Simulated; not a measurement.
# H_O (−1) in a 64-atom cell of VO2F (Cc)

How does the lattice of VO2F (Cc) respond to H_O at charge −1, and which states lie at the filling edge? The model is a cell of 64 host atoms with 1 O taken out and 1 H put in.

Method: plane-wave PAW DFT, PBEsol; relaxation and single points of a defect supercell at fixed charge in a uniform background.

## 1. Starting point

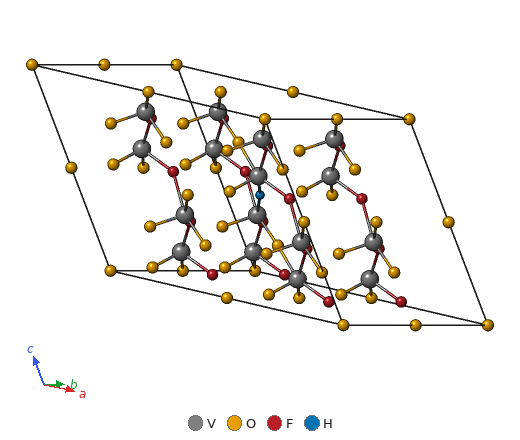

The starting structure, seen slightly off an axis (vanadium grey, oxygen orange, fluorine red, hydrogen blue). Bonds to atoms that aren't drawn are left out. Some periodic images of atoms are drawn too.

The cell holds 64 atoms: 16 V, 31 O, 16 F and 1 H. Its edges and angles: a = 10.492 Å, b = 10.492 Å, c = 10.358 Å, α = 119.4°, β = 119.4°, γ = 58.5°. It derives from VO2F (space group Cc). Nearest the centre at fractional (0.516, 0.495, 0.529): H30 at 0.00 Å, V42 at 1.69 Å, V17 at 1.85 Å, F32 at 2.58 Å, O45 at 2.59 Å, O36 at 2.60 Å, O44 at 2.60 Å, O19 at 2.63 Å. The cell carries charge −1.

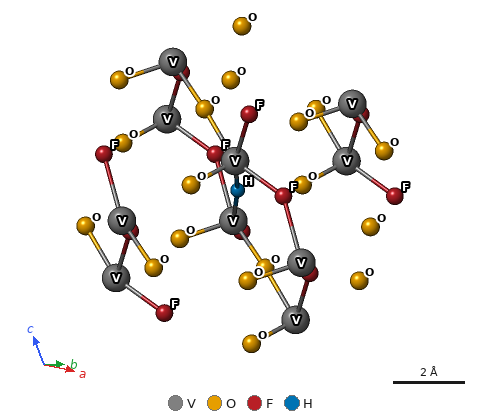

The atoms within 5 Å of the centre. Bonds to atoms that aren't drawn are left out.

Structure file:

```xyz
64
Lattice="9.1549 -5.1250 -0.0049 9.1549 5.1250 -0.0049 -5.8211 0.0000 8.5678" Properties=species:S:1:pos:R:3 pbc="T T T"
V     2.2699   -1.3602    3.4081
V     3.7252    1.3602    1.2661
O     0.9214   -0.9994    2.6102
O     3.0489    2.6672    2.3915
O     2.3767    0.9994    0.4682
O     4.5042   -2.6672    0.2495
F     3.2866    0.1488    2.8749
F     4.7419   -0.1488    0.7330
V    -0.6406   -1.3602    7.6919
V     0.8147    1.3602    5.5500
O    -1.9892   -0.9994    6.8941
O     0.1384    2.6672    6.6754
O    -0.5339    0.9994    4.7521
O     1.5936   -2.6672    4.5334
F     0.3760    0.1488    7.1588
F     1.8313   -0.1488    5.0168
V     6.8474    1.2024    3.4056
V     8.3027    3.9227    1.2637
O     5.4988    1.5631    2.6077
O     7.6264    5.2298    2.3890
O     6.9541    3.5619    0.4658
O     9.0817   -0.1047    0.2471
F     7.8640    2.7113    2.8724
F     9.3193    2.4137    0.7305
V     3.9368    1.2024    7.6895
V     5.3921    3.9227    5.5475
O     2.5883    1.5631    6.8916
O     4.7158    5.2298    6.6729
O     4.0436    3.5619    4.7497
H     6.1711   -0.1047    4.5310
F     4.9535    2.7113    7.1563
F     6.4087    2.4137    5.0144
V     6.8474   -3.9227    3.4056
V     8.3027   -1.2024    1.2637
O     5.4988   -3.5619    2.6077
O     7.6264    0.1047    2.3890
O     6.9541   -1.5631    0.4658
O     9.0817   -5.2298    0.2471
F     7.8640   -2.4137    2.8724
F     9.3193   -2.7113    0.7305
V     3.9368   -3.9227    7.6895
V     5.3921   -1.2024    5.5475
O     2.5883   -3.5619    6.8916
O     4.7158    0.1047    6.6729
O     4.0436   -1.5631    4.7497
O     6.1711   -5.2298    4.5310
F     4.9535   -2.4137    7.1563
F     6.4087   -2.7113    5.0144
V    11.4249   -1.3602    3.4031
V    12.8801    1.3602    1.2612
O    10.0763   -0.9994    2.6053
O    12.2038    2.6672    2.3865
O    11.5316    0.9994    0.4633
O    13.6591   -2.6672    0.2446
F    12.4415    0.1488    2.8700
F    13.8968   -0.1488    0.7280
V     8.5143   -1.3602    7.6870
V     9.9696    1.3602    5.5451
O     7.1657   -0.9994    6.8892
O     9.2933    2.6672    6.6704
O     8.6210    0.9994    4.7472
O    10.7485   -2.6672    4.5285
F     9.5309    0.1488    7.1539
F    10.9862   -0.1488    5.0119
```

The host's dielectric constants go in as inputs: principal values (4.32, 4.78, 6.43) for the electrons alone, principal values (7.47, 17.42, 45.45) with the ions, from a response run on this crystal (DFPT, PBEsol) at that run's own cell.

The cell's shortest repeat is 10.3 Å.

## 2. Geometry, PBEsol

Each atom starts 0.05 Å or so off its site in a random direction. Forces are taken at one point at (¼, ¼, ¼). The cell holds 1 electron more than the neutral one, with a uniform background that keeps it neutral on the whole.

A first try with fixed occupations did not converge (197 cycles in all, 3.1 min). This run has a Fermi–Dirac width of 0.01 eV.

Input file qm1.relax_smeared/input.yaml:

```yaml
crystal:
  lattice:
    - [4.57745195, -2.56252215, -0.00245987]
    - [4.57745195, 2.56252215, -0.00245987]
    - [-2.91056248, 0.0, 4.28389078]
  atoms:
    - { symbol: V, position: [0.76645262, 0.23566067, 0.79612723] }
    - { symbol: V, position: [0.23566067, 0.76645262, 0.29612723] }
    - { symbol: O, position: [0.48946902, 0.09945565, 0.60963918] }
    - { symbol: O, position: [-0.00972876, 1.03113529, 0.55883258] }
    - { symbol: O, position: [0.09945565, 0.48946902, 0.10963918] }
    - { symbol: O, position: [1.03113529, -0.00972876, 0.05883258] }
    - { symbol: F, position: [0.54353177, 0.60159274, 0.67175302] }
    - { symbol: F, position: [0.60159274, 0.54353177, 0.17175302] }
  supercell: [2, 2, 2]
  defects: [{ substitution: { at: 29, symbol: H } }]
total_charge: -1
basis:
  ecutwfc: 420
  xc_grid: 2
hamiltonian:
  xc: pbesol
kpoints:
  mp_grid: { grid: [1, 1, 1], shift: [0.25, 0.25, 0.25] }
scf:
  occupations: { method: fermi_dirac, width: 0.01 }
  max_iter: 60
output:
  forces: true
  charged_corrections:
    epsilon: [[5.36, 0.0, -1.05], [0.0, 4.78, 0.0], [-1.05, 0.0, 5.39]]
    static_epsilon: [[25.77, 0.0, -18.98], [0.0, 17.42, 0.0], [-18.98, 0.0, 27.15]]
relax:
  f_tol: 0.02
  max_steps: 80
  random_displacement: { amplitude: 0.05, seed: 6919 }
checkpoint:
  write: "../qm1.relax_smeared.run"
  compress: false
  write_wavefunctions: true
  write_every: 100000
```

On the command line:

```
$ dft run input.yaml --threads 4 --pin off --max-ram 7536MiB --backend cpu --events-out ev --progress --plain --runs-dir out
```

Numbers of over 12 decimals in the logs are rounded to 6 here.

What it wrote:

```text
[... repeated set-up lines and file paths are left out, and long positions are rounded to six places ...]
Engine: dft, aarch64-unknown-linux-gnu
Pseudopotentials: kind: paw
Pseudopotential: V, paw, valence charge 13, recommended cutoff 420 eV (normal), V.paw
Pseudopotential: O, paw, valence charge 6, recommended cutoff 420 eV (normal), O.paw
Pseudopotential: F, paw, valence charge 7, recommended cutoff 420 eV (normal), F.paw
Pseudopotential: H, paw, valence charge 1, recommended cutoff 420 eV (normal), H.paw
Functional definition: PBEsol
  exchange = pbesol_x
  correlation = pbesol_c
Crystal: 64 atoms, lattice volume = 803.695 Å³
Basis set: ecut = 420 eV, 15709 PW (Γ), exchange–correlation on 144×144×144 points (8 copies of the dense FFT grid, shifted against one another)
Bands: 318, of which v1, the nominal top of the filled ones, is band 254 counted from 1 (253 counted from 0)
Symmetry: 1 space group operations
k-points: 1
Non-local potential: V, projectors of the file, l = 0: 3, l = 1: 2, l = 2: 3, l = 3: 1
Non-local potential: O, projectors of the file, l = 0: 2, l = 1: 2, l = 2: 1
Non-local potential: F, projectors of the file, l = 0: 2, l = 1: 2, l = 2: 1
Non-local potential: H, projectors of the file, l = 0: 2, l = 1: 1
PAW form: soft (Blöchl's): semilocal exchange-correlation on the pseudo side does not see the compensation charge
PAW frozen core: V, regenerated for the run's functional, and the local potential with it (the file was generated under x = pbe(κ = 0.804, μ = 0.219515), c = pbe(β = 0.066725))
PAW frozen core: O, regenerated for the run's functional, and the local potential with it (the file was generated under x = pbe(κ = 0.804, μ = 0.219515), c = pbe(β = 0.066725))
PAW frozen core: F, regenerated for the run's functional, and the local potential with it (the file was generated under x = pbe(κ = 0.804, μ = 0.219515), c = pbe(β = 0.066725))
PAW one-centre angular grid: V, 590 points (default); XC on 64 Gauss nodes
PAW one-centre angular grid: O, 110 points (default); XC on 64 Gauss nodes
PAW one-centre angular grid: F, 110 points (default); XC on 64 Gauss nodes
PAW one-centre angular grid: H, 110 points (default); XC on 64 Gauss nodes
Initial density: superposition of atomic densities (neutral atoms scaled as one to the charged cell's electrons: chi_scale 0, normalization atom), corrected by the library's trained network
Initial wavefunctions: pseudopotential atomic-orbital guess
Functional: x = pbesol(κ = 0.804, μ = 0.123457), c = pbesol(β = 0.046)
SCF iter   1: F=—  HF=-76398.628124 eV  |F-HF|=—  |Δ(HF+E_count)|=         —  Δρ=3.10e-2  dr2=9.28e0  ethr=1.77e-3  ⟨swp⟩=6.0  Hψ=1048  notcnv=0  defer=31
preconditioner: auto → Resta (q_TF=auto, 2.527 Å⁻¹)  ε∞=7.2  [insulator: Δε(μ)=0.345 eV  Ē_g=10.233 eV  σ=0.010 eV  W_gap=1.00  n_scr=206 (ndim 8)  ℏωp=25.5 eV  f_vac=0.194  D(μ)=0.00/eV (n_scr^D=0)  ε∞_Penn≈7.2]
SCF iter   2: F=—  HF=-76400.498586 eV  |F-HF|=—  |Δ(HF+E_count)|=    1.87e0  Δρ=4.20e-2  dr2=2.23e1  ethr=1.77e-3  ⟨swp⟩=2.0  Hψ=616  notcnv=0  defer=53  recentre
SCF iter   3: F=—  HF=-76397.993404 eV  |F-HF|=—  |Δ(HF+E_count)|=    2.51e0  Δρ=2.20e-2  dr2=6.62e0  ethr=1.77e-3  ⟨swp⟩=3.0  Hψ=891  notcnv=0  defer=53
SCF iter   4: F=—  HF=-76397.819670 eV  |F-HF|=—  |Δ(HF+E_count)|=   1.74e-1  Δρ=1.89e-2  dr2=5.41e0  ethr=1.30e-3  ⟨swp⟩=4.0  Hψ=647  notcnv=0  defer=54
SCF iter   5: F=—  HF=-76398.305989 eV  |F-HF|=—  |Δ(HF+E_count)|=   4.86e-1  Δρ=2.90e-2  dr2=1.11e1  ethr=1.06e-3  ⟨swp⟩=3.0  Hψ=643  notcnv=0  defer=56
SCF iter   6: F=—  HF=-76397.939533 eV  |F-HF|=—  |Δ(HF+E_count)|=   3.66e-1  Δρ=2.03e-2  dr2=5.65e0  ethr=1.06e-3  ⟨swp⟩=3.0  Hψ=272  notcnv=0  defer=56
SCF iter   7: F=—  HF=-76397.705865 eV  |F-HF|=—  |Δ(HF+E_count)|=   2.34e-1  Δρ=1.08e-2  dr2=1.71e0  ethr=1.06e-3  ⟨swp⟩=2.0  Hψ=372  notcnv=0  defer=57
SCF iter   8: F=—  HF=-76397.701316 eV  |F-HF|=—  |Δ(HF+E_count)|=   4.55e-3  Δρ=1.42e-2  dr2=3.18e0  ethr=3.37e-4  ⟨swp⟩=2.0  Hψ=267  notcnv=0  defer=57
SCF iter   9: F=—  HF=-76397.679193 eV  |F-HF|=—  |Δ(HF+E_count)|=   2.21e-2  Δρ=6.06e-3  dr2=5.57e-1  ethr=3.37e-4  ⟨swp⟩=2.0  Hψ=269  notcnv=0  defer=57
SCF iter  10: F=—  HF=-76397.672882 eV  |F-HF|=—  |Δ(HF+E_count)|=   6.31e-3  Δρ=2.63e-3  dr2=1.07e-1  ethr=1.10e-4  ⟨swp⟩=2.0  Hψ=262  notcnv=0  defer=57
SCF iter  11: F=—  HF=-76397.671911 eV  |F-HF|=—  |Δ(HF+E_count)|=   9.71e-4  Δρ=9.88e-4  dr2=1.51e-2  ethr=2.11e-5  ⟨swp⟩=2.0  Hψ=267  notcnv=0  defer=57
SCF iter  12: F=—  HF=-76397.672791 eV  |F-HF|=—  |Δ(HF+E_count)|=   8.80e-4  Δρ=2.83e-3  dr2=1.26e-1  ethr=2.97e-6  ⟨swp⟩=2.0  Hψ=269  notcnv=0  defer=57  recentre
SCF iter  13: F=—  HF=-76397.671764 eV  |F-HF|=—  |Δ(HF+E_count)|=   1.03e-3  Δρ=4.85e-4  dr2=3.30e-3  ethr=2.97e-6  ⟨swp⟩=2.0  Hψ=269  notcnv=0  defer=57
SCF iter  14: F=—  HF=-76397.671521 eV  |F-HF|=—  |Δ(HF+E_count)|=   2.44e-4  Δρ=2.35e-4  dr2=6.56e-4  ethr=6.51e-7  ⟨swp⟩=1.0  Hψ=318  notcnv=0  defer=57
SCF iter  15: F=—  HF=-76397.671612 eV  |F-HF|=—  |Δ(HF+E_count)|=   9.11e-5  Δρ=4.56e-4  dr2=3.32e-3  ethr=1.29e-7  ⟨swp⟩=2.0  Hψ=262  notcnv=0  defer=57  recentre
SCF iter  16: F=—  HF=-76397.671605 eV  |F-HF|=—  |Δ(HF+E_count)|=   6.18e-6  Δρ=8.07e-5  dr2=8.23e-5  ethr=1.29e-7  ⟨swp⟩=1.0  Hψ=261  notcnv=0  defer=57
SCF iter  17: F=—  HF=-76397.671621 eV  |F-HF|=—  |Δ(HF+E_count)|=   1.51e-5  Δρ=5.63e-5  dr2=3.86e-5  ethr=1.62e-8  ⟨swp⟩=2.0  Hψ=305  notcnv=0  defer=57
SCF iter  18: F=—  HF=-76397.671627 eV  |F-HF|=—  |Δ(HF+E_count)|=   6.60e-6  Δρ=8.27e-5  dr2=1.03e-4  ethr=7.60e-9  ⟨swp⟩=3.0  Hψ=406  notcnv=0  defer=57  recentre
SCF iter  19: F=—  HF=-76397.671627 eV  |F-HF|=—  |Δ(HF+E_count)|=   4.58e-7  Δρ=3.14e-5  dr2=1.33e-5  ethr=7.60e-9  ⟨swp⟩=2.0  Hψ=262  notcnv=0  defer=57
SCF iter  20: F=-76397.671629 eV  HF=-76397.671630 eV  |F-HF|=1.26e-6  |Δ(HF+E_count)|=   3.30e-6  Δρ=1.40e-5  dr2=2.87e-6  ethr=1.97e-9  ⟨swp⟩=3.0  Hψ=719  notcnv=0
SCF 1 converged in 20 iterations: F = -76397.671629 eV  dr2 = 2.87e-6
  greatest PAW one-centre occupation: 1.000 electrons in one spin orbital (limit 2), on the V atom at site 1 (counted from 0), in its partial waves of l = 0
relax step   1: F+E_penalty+E_count = -76397.67162875 eV  Δ(F+E_penalty+E_count) = +0.000e0 eV  max|allowed force component| = 2.413e0 eV/Å  Δτ_max = 0.0000 Å  (20 SCF iters, dr2 threshold 1.00e-5 eV, accepted)
[... the SCF cycles and remarks between the steps are left out from here to the last step ...]
[...]
relax step  12: F+E_penalty+E_count = -76399.54432050 eV  Δ(F+E_penalty+E_count) = -1.682e-3 eV  max|allowed force component| = 2.479e-2 eV/Å  Δτ_max = 0.0136 Å  (13 SCF iters, dr2 threshold 5.92e-6 eV, accepted)
SCF iter   1: F=—  HF=-76399.546949 eV  |F-HF|=—  |Δ(HF+E_count)|=         —  Δρ=1.18e-3  dr2=5.25e-3  ethr=1.20e-5  ⟨swp⟩=6.0  Hψ=827  notcnv=0  defer=49
SCF iter   2: F=—  HF=-76399.545864 eV  |F-HF|=—  |Δ(HF+E_count)|=   1.08e-3  Δρ=6.48e-4  dr2=2.74e-3  ethr=1.03e-6  ⟨swp⟩=2.0  Hψ=564  notcnv=0  defer=54
SCF iter   3: F=—  HF=-76399.545791 eV  |F-HF|=—  |Δ(HF+E_count)|=   7.35e-5  Δρ=6.47e-4  dr2=4.17e-3  ethr=5.39e-7  ⟨swp⟩=2.0  Hψ=460  notcnv=0  defer=54
SCF iter   4: F=—  HF=-76399.545313 eV  |F-HF|=—  |Δ(HF+E_count)|=   4.78e-4  Δρ=1.93e-4  dr2=3.50e-4  ethr=5.39e-7  ⟨swp⟩=2.0  Hψ=419  notcnv=0  defer=54
SCF iter   5: F=—  HF=-76399.545413 eV  |F-HF|=—  |Δ(HF+E_count)|=   9.97e-5  Δρ=1.04e-4  dr2=1.16e-4  ethr=6.89e-8  ⟨swp⟩=2.0  Hψ=429  notcnv=0  defer=54
SCF iter   6: F=—  HF=-76399.545444 eV  |F-HF|=—  |Δ(HF+E_count)|=   3.07e-5  Δρ=6.17e-5  dr2=5.08e-5  ethr=2.28e-8  ⟨swp⟩=2.0  Hψ=332  notcnv=0  defer=54
SCF iter   7: F=—  HF=-76399.545179 eV  |F-HF|=—  |Δ(HF+E_count)|=   2.65e-4  Δρ=6.91e-5  dr2=5.87e-5  ethr=9.99e-9  ⟨swp⟩=2.0  Hψ=388  notcnv=0  defer=54
SCF iter   8: F=—  HF=-76399.545177 eV  |F-HF|=—  |Δ(HF+E_count)|=   1.99e-6  Δρ=4.92e-5  dr2=3.30e-5  ethr=9.99e-9  ⟨swp⟩=2.0  Hψ=311  notcnv=0  defer=54
SCF iter   9: F=—  HF=-76399.545176 eV  |F-HF|=—  |Δ(HF+E_count)|=   1.09e-6  Δρ=4.69e-5  dr2=2.66e-5  ethr=6.51e-9  ⟨swp⟩=2.0  Hψ=348  notcnv=0  defer=54
SCF iter  10: F=—  HF=-76399.545174 eV  |F-HF|=—  |Δ(HF+E_count)|=   1.76e-6  Δρ=3.07e-5  dr2=1.12e-5  ethr=5.24e-9  ⟨swp⟩=2.0  Hψ=316  notcnv=0  defer=54
SCF iter  11: F=—  HF=-76399.545174 eV  |F-HF|=—  |Δ(HF+E_count)|=   9.60e-8  Δρ=2.32e-5  dr2=5.51e-6  ethr=2.21e-9  ⟨swp⟩=2.0  Hψ=264  notcnv=0  defer=54
SCF iter  12: F=—  HF=-76399.545174 eV  |F-HF|=—  |Δ(HF+E_count)|=   1.96e-7  Δρ=1.71e-5  dr2=2.93e-6  ethr=1.09e-9  ⟨swp⟩=2.0  Hψ=370  notcnv=0  defer=54
SCF iter  13: F=—  HF=-76399.545173 eV  |F-HF|=—  |Δ(HF+E_count)|=   1.50e-7  Δρ=1.16e-5  dr2=1.39e-6  ethr=5.77e-10  ⟨swp⟩=2.0  Hψ=390  notcnv=0  defer=54
SCF iter  14: F=—  HF=-76399.545173 eV  |F-HF|=—  |Δ(HF+E_count)|=   1.96e-9  Δρ=8.83e-6  dr2=8.51e-7  ethr=2.73e-10  ⟨swp⟩=2.0  Hψ=266  notcnv=0  defer=54
SCF iter  15: F=—  HF=-76399.545173 eV  |F-HF|=—  |Δ(HF+E_count)|=   1.30e-8  Δρ=6.71e-6  dr2=5.22e-7  ethr=1.68e-10  ⟨swp⟩=2.0  Hψ=318  notcnv=0  defer=54
SCF iter  16: F=—  HF=-76399.545173 eV  |F-HF|=—  |Δ(HF+E_count)|=   6.08e-9  Δρ=5.32e-6  dr2=3.59e-7  ethr=1.03e-10  ⟨swp⟩=2.0  Hψ=388  notcnv=0  defer=54
SCF iter  17: F=—  HF=-76399.545173 eV  |F-HF|=—  |Δ(HF+E_count)|=   1.34e-8  Δρ=4.57e-6  dr2=2.65e-7  ethr=7.07e-11  ⟨swp⟩=2.0  Hψ=317  notcnv=0  defer=54
SCF iter  18: F=—  HF=-76399.545173 eV  |F-HF|=—  |Δ(HF+E_count)|=   3.99e-9  Δρ=3.82e-6  dr2=1.65e-7  ethr=5.21e-11  ⟨swp⟩=2.0  Hψ=309  notcnv=0  defer=54
SCF iter  19: F=—  HF=-76399.545173 eV  |F-HF|=—  |Δ(HF+E_count)|=   5.84e-9  Δρ=3.59e-6  dr2=1.48e-7  ethr=3.25e-11  ⟨swp⟩=2.0  Hψ=317  notcnv=0  defer=54
SCF iter  20: F=-76399.545173 eV  HF=-76399.545173 eV  |F-HF|=3.37e-8  |Δ(HF+E_count)|=   1.60e-8  Δρ=2.46e-6  dr2=5.42e-8  ethr=1.97e-11  ⟨swp⟩=2.0  Hψ=730  notcnv=0
SCF 13 converged in 20 iterations: F = -76399.545173 eV  dr2 = 5.42e-8
relax step  13: F+E_penalty+E_count = -76399.54517334 eV  Δ(F+E_penalty+E_count) = -8.528e-4 eV  max|allowed force component| = 1.524e-2 eV/Å  Δτ_max = 0.0152 Å  (20 SCF iters, accepted)
NSCF: frozen V_eff on 1 k-points
the band table was solved once a step of the walk had ended and its energy, with any forces and stress, was formed, with the checks that follow a solve (1073 applications of the Hamiltonian). They found nothing against the state; [...]
SCF converged after 20 iterations
Free energy (F): -76399.545173 eV
Harris-Foulkes:  -76399.545173 eV  (|F-HF|=3.37e-8)
Internal energy: -76399.522160 eV  (E = F + TS)
E sigma→0 (E₀):  -76399.533666 eV
Entropy (-TS):   -0.023014 eV (-0.360 meV/atom)
Fermi energy:    5.218908 eV
--- Per-component energies (eV) ---
  E_band       = -6355.940898
  E_kinetic    = 14066.306872
  E_local      = -50457.800397  (includes V_loc(G=0)·N_el)
  E_nonlocal   = 1885.509696
  E_hartree    = 20253.666800
  E_xc         = -5572.180205
  E_vxc        = -7135.368029  (∫ρ·V_xc dr)
  E_paw        = -25143.477478  (= ΣΔE_a)
  E_vpaw       = -5222.032494  (= ΣTr[D̂ρ^β])
  E_aug_tail   = 0.111422  (compensation charges beyond the density's cutoff)
  E_ewald      = -31435.826742
  E_core_change = 4.167873  (= ΣΔE_core)
  E_smearing   = -0.023014  (= −TS)
  E_closure    = -0.000000  (closes the sum)
  E_deformation_potential = -13.038304  (in the stress; not in F)
  Σ components = -76399.545173   (vs F -76399.545173, Δ=0.00e0)
--- Forces (eV/Å), atoms counted from 1 ---
  atom   1  V      0.00281839    -0.00124333    -0.00371166
  atom   2  V     -0.00283595     0.01115981    -0.00442121
  [... 14 atoms left out ...]
  atom  17  V      0.00158604    -0.00296010     0.00465836
  [... 1 atom left out ...]
  atom  19  O      0.00064179     0.00367625     0.00132786
  [... 10 atoms left out ...]
  atom  30  H      0.00349431     0.00131688    -0.00354540
  [... 1 atom left out ...]
  atom  32  F     -0.00186220    -0.00288276    -0.00469825
  [... 3 atoms left out ...]
  atom  36  O     -0.00204138     0.00963376     0.01135011
  [... 5 atoms left out ...]
  atom  42  V     -0.00211685    -0.00021941     0.00136598
  [... 1 atom left out ...]
  atom  44  O      0.00108797    -0.01023076    -0.00015317
  atom  45  O     -0.00235390     0.00381062     0.00300735
  [... 2 atoms left out ...]
  atom  48  F     -0.00515430     0.00410193     0.00755836
  [... 12 atoms left out ...]
  atom  61  O      0.00863827     0.00159879     0.00708661
  [... 3 atoms left out ...]
  max |Σ_I F_I| component: 9.08e-5 eV/Å
--- Charged-cell corrections in eV (Makov–Payne, q = -1.000 e, ε = [[25.770, 0.000, -18.980], [0.000, 17.420, 0.000], [-18.980, 0.000, 27.150]]) ---
  F (periodic)     = -76399.545173  (uncorrected; the corrections below are reported, never added to it)
  E_corr1          = +0.114289  (monopole, q²α_M/2ε̄L, of the cell on which ε is isotropic)
  F Makov-Payne    = -76399.430884  (F + E_corr1; no measured alignment; for a localised charge, not one spread in a band: unchecked)
  no potential alignment in this run, which stands beside a crystal: run the host's input off dft write-host-input, and read the two finished runs by dft place-levels (neither reads a slab, a wire or a sheet, whose cell leaves a vacuum)
--- Band table (eV) ---
  k-point 0: bands = ["-60.4244", "-60.4103", "-60.4028", "-60.3902", [... 310 left out ...] "9.0141", "9.1526", "9.4153", "9.5547"]
--- Relaxed structure (13 steps of the walk, 12 accepted, 0 SCFs on fresh bases) ---
  F+E_penalty+E_count = -76399.54517334 eV   max|allowed force component| = 1.524e-2 eV/Å
  atoms:
    - { symbol: V, position: [0.383036, 0.114064, 0.399333] }
    - { symbol: V, position: [0.115047, 0.382934, 0.149500] }
    [... 14 atoms left out ...]
    - { symbol: V, position: [0.387469, 0.619700, 0.405890] }
    [... 1 atom left out ...]
    - { symbol: O, position: [0.259652, 0.539491, 0.320062] }
    [... 10 atoms left out ...]
    - { symbol: H, position: [0.514273, 0.516490, 0.548197] }
    [... 1 atom left out ...]
    - { symbol: F, position: [0.293794, 0.780468, 0.573605] }
    [... 3 atoms left out ...]
    - { symbol: O, position: [0.510417, 0.502001, 0.295879] }
    [... 5 atoms left out ...]
    - { symbol: V, position: [0.620702, 0.386989, 0.664323] }
    [... 1 atom left out ...]
    - { symbol: O, position: [0.504074, 0.508937, 0.781739] }
    - { symbol: O, position: [0.538294, 0.261227, 0.542090] }
    [... 2 atoms left out ...]
    - { symbol: F, position: [0.778251, 0.296123, 0.561846] }
    [... 12 atoms left out ...]
    - { symbol: O, position: [0.551400, 0.743443, 0.558691] }
    [... 3 atoms left out ...]
```

Elapsed: 5.5 min, on 4 threads of Arm Neoverse V1, shared host; peak memory 1.7 GiB; 21 min of CPU time.

[end of part 1 of 2]

[Logs are printed without paths, hosts, clocks, repeated set-up lines and the standing remarks that a program may print on its own settings, such as how far it seeks lower states.]

[Hosts, paths, dates, database ids (printed as entryN), source tags and the programs' standing remarks are cut or masked in the printed files.]

[A defect's name tells the site on which it was built; relaxed atoms can leave that site.]

[For some hosts the program warned that the k-mesh of the response run may be too coarse for force constants and the static dielectric constant; such warnings are not shown here.]
